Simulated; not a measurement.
# Electron bands of GaN

GaN (space group P6₃mc, No. 186); a = 3.231 Å and c = 5.147 Å. These bands were computed with r²SCAN (a plane-wave cutoff of 600 eV and 9 × 9 × 4 k-points). Dots are the computed points. Zero is the top of the valence band.

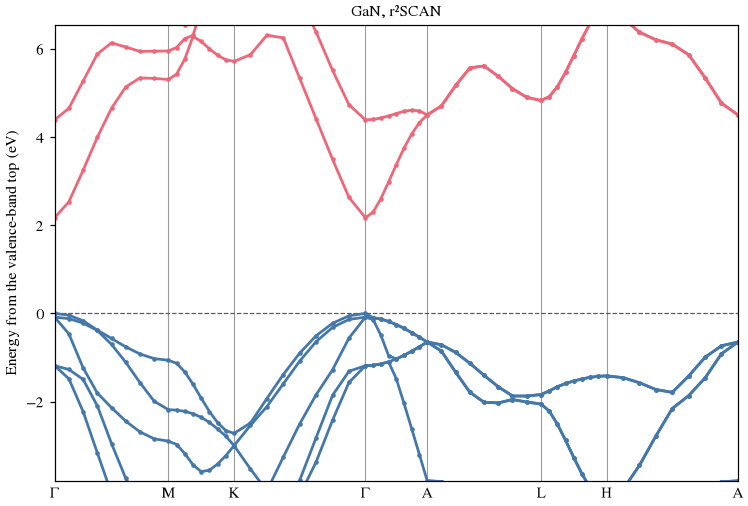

**Where on the path does the valence band peak?** At Γ.

**Where is the bottom of the conduction band?** At Γ.

**Is the gap on this path direct, and how large is it?** Direct, 2.17 eV.

Run time: 22 s on 4 threads of Intel Xeon at 2.50GHz (Skylake/Cascade Lake), shared host (SCF, dense-mesh levels and bands, from a saved state, r2SCAN, GaN, 4 atoms, k-mesh 9×9×4, cutoff 600 eV, dense mesh 18×18×8). The earlier runs whose files it reads are not counted.
